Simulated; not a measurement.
# CH₃BO₃: molecular dynamics (part 1 of 3)

- system: CH₃BO₃
- method: RKS BLYP/def2-SVP

The geometry comes from this level: PBE0-D4/def2-TZVP.

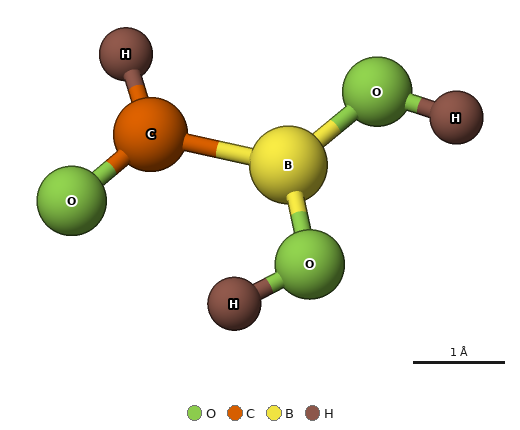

Fig. 1: The input geometry (ball-and-stick view, seen at a tilt). Bond lengths as drawn: B–C 1.61 Å, B–O 1.35 Å, C–H 1.11 Å, C–O 1.21 Å and H–O 0.96 to 0.97 Å.

Input file
```yaml
crystal:
  periodic: [false, false, false]
  atoms:
    - {symbol: O, position_ang: [-0.732410, 0.485232, 1.820767]}
    - {symbol: C, position_ang: [0.128531, 0.688785, 0.992622]}
    - {symbol: B, position_ang: [0.106043, -0.151492, -0.375411]}
    - {symbol: O, position_ang: [1.060301, 0.065439, -1.307668]}
    - {symbol: O, position_ang: [-0.885645, -1.055568, -0.535930]}
    - {symbol: H, position_ang: [0.912718, 1.449509, 1.195977]}
    - {symbol: H, position_ang: [0.959822, -0.486400, -2.089533]}
    - {symbol: H, position_ang: [-1.457158, -1.052607, 0.243375]}
basis:
  gaussian: {orbitals: def2-SVP}
hamiltonian: {xc: {name: BLYP}}
md: {timestep: 0.5 fs, n_steps: 50, ensemble: nve, temperature: 1500, initial_velocities: maxwell_boltzmann, seed: 723}
```

Hardware: 2 threads of Intel Xeon, 11 GiB of memory available, shared host.

Run as:
```bash
dft run in.yaml --threads 2 --pin off --events-out ev --progress --plain --max-ram 4352MiB
```

Output
```
Functional definition: BLYP
  name "BLYP"
  cite "Becke, Phys. Rev. A 38, 3098 (1988) doi:10.1103/PhysRevA.38.3098"
  cite "Lee, Yang & Parr, Phys. Rev. B 37, 785 (1988) doi:10.1103/PhysRevB.37.785"
  parameter beta = 0.0042
  parameter a = 0.04918
  parameter b = 0.132
  parameter c = 0.2533
  parameter d = 0.349
  exchange = b88_x(beta = beta)
  correlation = lyp_c(a = a, b = b, c = c, d = d)
915 factors; their error is unknown
mean field evaluation 1: about -7887.5507 eV, gradient 7.7e1 eV
mean field evaluation 2: about -7862.8540 eV, gradient 1.4e2 eV
mean field evaluation 4: about -7897.7500 eV, gradient 1.2e1 eV
mean field evaluation 8: about -7898.0131 eV, gradient 2.8e-1 eV
mean field evaluation 16: about -7897.9813 eV, gradient 2.1e-4 eV
mean field -7897.98127272 eV, -290.2454583284 hartree, gradient 2.4e-5 eV, S^2 0.000000; 0 other end points of the search recorded, 0 dependent functions left out
the calculation of the forces begins
reference -7897.98153346 eV, -290.2454679106 hartree; 19, 19 occupied and 66, 66 virtual orbitals, 915 factors
md step     0: t =     0.00 fs  T =  1500.0 K  F+E_penalty+E_count = -7897.98127272 eV  E_kin = 1.163340 eV  conserved = -7896.81793273 eV  (28 SCF iters)
these checks for a lower state are left out or cut short: starts, cluster_reference, orbital_swaps, neighbouring_geometries, increment
915 factors; their error is unknown
mean field -7897.99392228 eV, -290.2459231914 hartree, gradient 2.1e-5 eV, S^2 0.000000; 0 other end points of the search recorded, 0 dependent functions left out
the calculation of the forces begins
reference -7897.99418334 eV, -290.2459327852 hartree; 19, 19 occupied and 66, 66 virtual orbitals, 915 factors
md step     1: t =     0.50 fs  T =  1516.4 K  F+E_penalty+E_count = -7897.99392228 eV  E_kin = 1.176080 eV  conserved = -7896.81784215 eV  (31 SCF iters)
[... from here on the SCF iterations and repeated set-up lines of each step are left out, up to the last step ...]
md step     2: t =     1.00 fs  T =  1462.5 K  F+E_penalty+E_count = -7897.95120138 eV  E_kin = 1.134287 eV  conserved = -7896.81691434 eV  (31 SCF iters)
md step     3: t =     1.50 fs  T =  1354.5 K  F+E_penalty+E_count = -7897.86623105 eV  E_kin = 1.050489 eV  conserved = -7896.81574190 eV  (31 SCF iters)
md step     4: t =     2.00 fs  T =  1214.8 K  F+E_penalty+E_count = -7897.75677594 eV  E_kin = 0.942120 eV  conserved = -7896.81465556 eV  (31 SCF iters)
md step     5: t =     2.50 fs  T =  1065.2 K  F+E_penalty+E_count = -7897.63987240 eV  E_kin = 0.826105 eV  conserved = -7896.81376740 eV  (30 SCF iters)
md step     6: t =     3.00 fs  T =   924.0 K  F+E_penalty+E_count = -7897.52969293 eV  E_kin = 0.716589 eV  conserved = -7896.81310435 eV  (31 SCF iters)
md step     7: t =     3.50 fs  T =   804.8 K  F+E_penalty+E_count = -7897.43683613 eV  E_kin = 0.624140 eV  conserved = -7896.81269651 eV  (31 SCF iters)
md step     8: t =     4.00 fs  T =   715.7 K  F+E_penalty+E_count = -7897.36771114 eV  E_kin = 0.555102 eV  conserved = -7896.81260894 eV  (31 SCF iters)
md step     9: t =     4.50 fs  T =   658.4 K  F+E_penalty+E_count = -7897.32354958 eV  E_kin = 0.510629 eV  conserved = -7896.81292083 eV  (31 SCF iters)
md step    10: t =     5.00 fs  T =   626.3 K  F+E_penalty+E_count = -7897.29936408 eV  E_kin = 0.485706 eV  conserved = -7896.81365759 eV  (31 SCF iters)
md step    11: t =     5.50 fs  T =   605.1 K  F+E_penalty+E_count = -7897.28394655 eV  E_kin = 0.469287 eV  conserved = -7896.81466000 eV  (31 SCF iters)
md step    12: t =     6.00 fs  T =   576.9 K  F+E_penalty+E_count = -7897.26284181 eV  E_kin = 0.447406 eV  conserved = -7896.81543586 eV  (31 SCF iters)
md step    13: t =     6.50 fs  T =   529.9 K  F+E_penalty+E_count = -7897.22619057 eV  E_kin = 0.410983 eV  conserved = -7896.81520793 eV  (31 SCF iters)
md step    14: t =     7.00 fs  T =   472.4 K  F+E_penalty+E_count = -7897.17992884 eV  E_kin = 0.366386 eV  conserved = -7896.81354331 eV  (31 SCF iters)
md step    15: t =     7.50 fs  T =   437.4 K  F+E_penalty+E_count = -7897.15062753 eV  E_kin = 0.339260 eV  conserved = -7896.81136727 eV  (31 SCF iters)
md step    16: t =     8.00 fs  T =   464.1 K  F+E_penalty+E_count = -7897.17063238 eV  E_kin = 0.359899 eV  conserved = -7896.81073373 eV  (31 SCF iters)
md step    17: t =     8.50 fs  T =   562.6 K  F+E_penalty+E_count = -7897.24882770 eV  E_kin = 0.436305 eV  conserved = -7896.81252278 eV  (31 SCF iters)
md step    18: t =     9.00 fs  T =   700.5 K  F+E_penalty+E_count = -7897.35850431 eV  E_kin = 0.543271 eV  conserved = -7896.81523354 eV  (29 SCF iters)
md step    19: t =     9.50 fs  T =   826.7 K  F+E_penalty+E_count = -7897.45811293 eV  E_kin = 0.641178 eV  conserved = -7896.81693530 eV  (31 SCF iters)
md step    20: t =    10.00 fs  T =   905.5 K  F+E_penalty+E_count = -7897.51939746 eV  E_kin = 0.702282 eV  conserved = -7896.81711595 eV  (33 SCF iters)
md step    21: t =    10.50 fs  T =   928.8 K  F+E_penalty+E_count = -7897.53670487 eV  E_kin = 0.720355 eV  conserved = -7896.81634987 eV  (33 SCF iters)
md step    22: t =    11.00 fs  T =   908.4 K  F+E_penalty+E_count = -7897.51984433 eV  E_kin = 0.704525 eV  conserved = -7896.81531957 eV  (33 SCF iters)
md step    23: t =    11.50 fs  T =   863.3 K  F+E_penalty+E_count = -7897.48397795 eV  E_kin = 0.669572 eV  conserved = -7896.81440643 eV  (33 SCF iters)
md step    24: t =    12.00 fs  T =   811.8 K  F+E_penalty+E_count = -7897.44331661 eV  E_kin = 0.629576 eV  conserved = -7896.81374062 eV  (33 SCF iters)
md step    25: t =    12.50 fs  T =   767.5 K  F+E_penalty+E_count = -7897.40856284 eV  E_kin = 0.595214 eV  conserved = -7896.81334859 eV  (33 SCF iters)
md step    26: t =    13.00 fs  T =   738.7 K  F+E_penalty+E_count = -7897.38612458 eV  E_kin = 0.572874 eV  conserved = -7896.81325073 eV  (32 SCF iters)
md step    27: t =    13.50 fs  T =   727.4 K  F+E_penalty+E_count = -7897.37764025 eV  E_kin = 0.564145 eV  conserved = -7896.81349498 eV  (33 SCF iters)
md step    28: t =    14.00 fs  T =   728.7 K  F+E_penalty+E_count = -7897.37931528 eV  E_kin = 0.565189 eV  conserved = -7896.81412675 eV  (33 SCF iters)
md step    29: t =    14.50 fs  T =   730.4 K  F+E_penalty+E_count = -7897.38157430 eV  E_kin = 0.566495 eV  conserved = -7896.81507976 eV  (32 SCF iters)
md step    30: t =    15.00 fs  T =   715.2 K  F+E_penalty+E_count = -7897.37069267 eV  E_kin = 0.554696 eV  conserved = -7896.81599626 eV  (32 SCF iters)
md step    31: t =    15.50 fs  T =   668.9 K  F+E_penalty+E_count = -7897.33488084 eV  E_kin = 0.518750 eV  conserved = -7896.81613086 eV  (32 SCF iters)
md step    32: t =    16.00 fs  T =   594.1 K  F+E_penalty+E_count = -7897.27548089 eV  E_kin = 0.460724 eV  conserved = -7896.81475662 eV  (32 SCF iters)
md step    33: t =    16.50 fs  T =   521.0 K  F+E_penalty+E_count = -7897.21631571 eV  E_kin = 0.404036 eV  conserved = -7896.81227983 eV  (32 SCF iters)
md step    34: t =    17.00 fs  T =   496.2 K  F+E_penalty+E_count = -7897.19559069 eV  E_kin = 0.384835 eV  conserved = -7896.81075556 eV  (32 SCF iters)
md step    35: t =    17.50 fs  T =   546.4 K  F+E_penalty+E_count = -7897.23568546 eV  E_kin = 0.423791 eV  conserved = -7896.81189447 eV  (32 SCF iters)
md step    36: t =    18.00 fs  T =   650.8 K  F+E_penalty+E_count = -7897.31945755 eV  E_kin = 0.504726 eV  conserved = -7896.81473143 eV  (29 SCF iters)
md step    37: t =    18.50 fs  T =   756.5 K  F+E_penalty+E_count = -7897.40362287 eV  E_kin = 0.586705 eV  conserved = -7896.81691784 eV  (33 SCF iters)
md step    38: t =    19.00 fs  T =   818.8 K  F+E_penalty+E_count = -7897.45240105 eV  E_kin = 0.635030 eV  conserved = -7896.81737070 eV  (33 SCF iters)
md step    39: t =    19.50 fs  T =   823.4 K  F+E_penalty+E_count = -7897.45514125 eV  E_kin = 0.638600 eV  conserved = -7896.81654100 eV  (32 SCF iters)
md step    40: t =    20.00 fs  T =   781.8 K  F+E_penalty+E_count = -7897.42158050 eV  E_kin = 0.606314 eV  conserved = -7896.81526664 eV  (32 SCF iters)
md step    41: t =    20.50 fs  T =   716.5 K  F+E_penalty+E_count = -7897.36978913 eV  E_kin = 0.555698 eV  conserved = -7896.81409136 eV  (33 SCF iters)
md step    42: t =    21.00 fs  T =   650.1 K  F+E_penalty+E_count = -7897.31745585 eV  E_kin = 0.504228 eV  conserved = -7896.81322782 eV  (33 SCF iters)
md step    43: t =    21.50 fs  T =   599.9 K  F+E_penalty+E_count = -7897.27798174 eV  E_kin = 0.465262 eV  conserved = -7896.81271950 eV  (33 SCF iters)
md step    44: t =    22.00 fs  T =   576.1 K  F+E_penalty+E_count = -7897.25933683 eV  E_kin = 0.446772 eV  conserved = -7896.81256481 eV  (33 SCF iters)
md step    45: t =    22.50 fs  T =   581.6 K  F+E_penalty+E_count = -7897.26385315 eV  E_kin = 0.451087 eV  conserved = -7896.81276586 eV  (33 SCF iters)
md step    46: t =    23.00 fs  T =   612.2 K  F+E_penalty+E_count = -7897.28815957 eV  E_kin = 0.474836 eV  conserved = -7896.81332372 eV  (33 SCF iters)
md step    47: t =    23.50 fs  T =   656.5 K  F+E_penalty+E_count = -7897.32331088 eV  E_kin = 0.509121 eV  conserved = -7896.81418954 eV  (33 SCF iters)
md step    48: t =    24.00 fs  T =   697.2 K  F+E_penalty+E_count = -7897.35585469 eV  E_kin = 0.540683 eV  conserved = -7896.81517166 eV  (33 SCF iters)
md step    49: t =    24.50 fs  T =   716.0 K  F+E_penalty+E_count = -7897.37116367 eV  E_kin = 0.555321 eV  conserved = -7896.81584240 eV  (33 SCF iters)
these checks for a lower state are left out or cut short: starts, cluster_reference, orbital_swaps, neighbouring_geometries, increment
915 factors; their error is unknown
mean field -7897.36017486 eV, -290.2226334033 hartree, gradient 1.9e-5 eV, S^2 0.000000; 0 other end points of the search recorded, 0 dependent functions left out
the calculation of the forces begins
reference -7897.36043927 eV, -290.2226431201 hartree; 19, 19 occupied and 66, 66 virtual orbitals, 915 factors
915 factors; their error is unknown
mean field evaluation 416: about -7897.3956 eV, gradient 2.9e-1 eV
mean field -7897.36017486 eV, -290.2226334033 hartree, gradient 1.9e-5 eV, S^2 0.000000; 1 other end points of the search recorded, 0 dependent functions left out
the calculation of the forces begins
reference -7897.36043927 eV, -290.2226431201 hartree; 19, 19 occupied and 66, 66 virtual orbitals, 915 factors
md step    50: t =    25.00 fs  T =   702.2 K  F+E_penalty+E_count = -7897.36017486 eV  E_kin = 0.544577 eV  conserved = -7896.81559739 eV  (29 SCF iters)
```

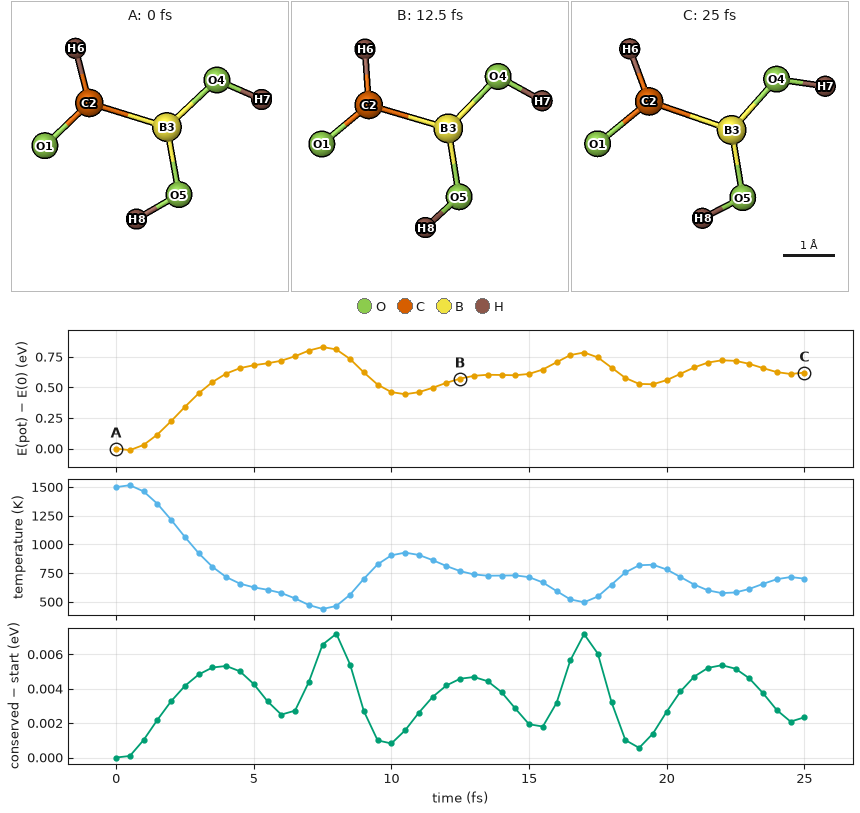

Fig. 2: Frames of the molecular dynamics (ball-and-stick, seen on its broad side) above the curves, on which the letters mark them. The trajectory kept here has 51 frames over 25 fs. The temperature starts at 1500 K, ranges from 437 to 1516 K and averages 676 K over the second half. The potential energy ends 0.621 eV above its first value. The conserved quantity stays within 0.0072 eV. After an unweighted best fit of the last frame on the first, the root-mean-square displacement is 0.14 Å.

```
Total energy: -7897.36043927 eV, -290.2226431201 hartree
Atom 0 at    -0.723835     0.544479     1.958181 Å, force     2.545942    -0.037027    -3.777281 eV/Å
Atom 1 at     0.126320     0.736660     0.970623 Å, force    -3.312443    -1.661630     3.401006 eV/Å
Atom 2 at     0.130076    -0.270497    -0.420431 Å, force    -0.573428     1.833202     1.093186 eV/Å
Atom 3 at     1.080136     0.073063    -1.299359 Å, force     0.910393     0.202473    -0.665144 eV/Å
Atom 4 at    -0.943245    -1.086682    -0.629271 Å, force     1.048107    -0.186591    -0.395753 eV/Å
Atom 5 at     0.754479     1.622297     1.192137 Å, force     0.718964     0.230150    -0.753890 eV/Å
Atom 6 at     1.158153    -0.320100    -2.190545 Å, force    -0.329313    -0.223216     0.198330 eV/Å
Atom 7 at    -1.265337    -1.253470     0.261763 Å, force    -1.008223    -0.157361     0.899546 eV/Å
Dipole moment:     0.263948    -0.179178    -0.462462 e Å
```

Trajectory as extended XYZ (Å, eV, eV/Å), 51 frames, from step=0 to step=50
```
8
Properties=species:S:1:pos:R:3:forces:R:3 step=0 time_fs=0.0 energy=-7897.98127 temperature=1500.0
O    -0.7324    0.4852    1.8208   -1.2230  -0.3017   1.1554
C     0.1285    0.6888    0.9926    0.6199  -0.0424  -0.9107
B     0.1060   -0.1515   -0.3754    0.0880   0.1794   0.1793
O     1.0603    0.0654   -1.3077    0.4977   0.5218   0.1943
O    -0.8856   -1.0556   -0.5359    0.0108  -0.4198  -0.7134
H     0.9127    1.4495    1.1960    0.5360   0.4774   0.0681
H     0.9598   -0.4864   -2.0895   -0.0723  -0.4408  -0.6356
H    -1.4572   -1.0526    0.2434   -0.4571   0.0259   0.6627
8
Properties=species:S:1:pos:R:3:forces:R:3 step=1 time_fs=0.5 energy=-7897.99392 temperature=1516.4
O    -0.7354    0.4866    1.8261   -0.5404  -0.1793   0.5039
C     0.1314    0.6847    0.9844   -0.0608  -0.0060  -0.0326
B     0.1053   -0.1497   -0.3659    0.2299  -0.0901  -0.4625
O     1.0651    0.0671   -1.3111    0.1722   0.4717   0.5371
O    -0.8883   -1.0550   -0.5386   -0.5770  -0.3899   0.2965
H     0.9056    1.4537    1.1773    0.5692   0.5004   0.0946
H     0.9614   -0.4870   -2.0915   -0.0959  -0.4308  -0.5921
H    -1.4649   -1.0830    0.2701    0.3028   0.1241  -0.3448
8
Properties=species:S:1:pos:R:3:forces:R:3 step=2 time_fs=1.0 energy=-7897.95120 temperature=1462.5
O    -0.7385    0.4880    1.8316    0.0992  -0.0734  -0.1134
C     0.1342    0.6807    0.9762   -0.6556   0.1064   0.8493
B     0.1046   -0.1480   -0.3565    0.3436  -0.3864  -1.1101
O     1.0700    0.0688   -1.3144   -0.1315   0.3732   0.7747
O    -0.8909   -1.0546   -0.5412   -1.0070  -0.4102   1.1402
H     0.8998    1.4592    1.1589    0.5597   0.4825   0.1113
H     0.9627   -0.4887   -2.0948   -0.1090  -0.3659  -0.4706
H    -1.4719   -1.1130    0.2960    0.9005   0.2737  -1.1814
8
Properties=species:S:1:pos:R:3:forces:R:3 step=3 time_fs=1.5 energy=-7897.86623 temperature=1354.5
O    -0.7416    0.4893    1.8370    0.6826   0.0152  -0.6821
C     0.1370    0.6766    0.9682   -1.1517   0.2953   1.7152
B     0.1040   -0.1464   -0.3473    0.4319  -0.7021  -1.7568
O     1.0748    0.0705   -1.3176   -0.4135   0.2352   0.9217
O    -0.8938   -1.0541   -0.5436   -1.2661  -0.4525   1.7814
H     0.8954    1.4657    1.1408    0.5089   0.4224   0.1192
H     0.9637   -0.4912   -2.0993   -0.1118  -0.2565  -0.2885
H    -1.4768   -1.1424    0.3191    1.3198   0.4431  -1.8101
```

Time and hardware: the run behind this (8 atoms in its input) took 30 s on 2 threads of Intel Xeon 6975P-C. The machine was shared, and the program was a development build.
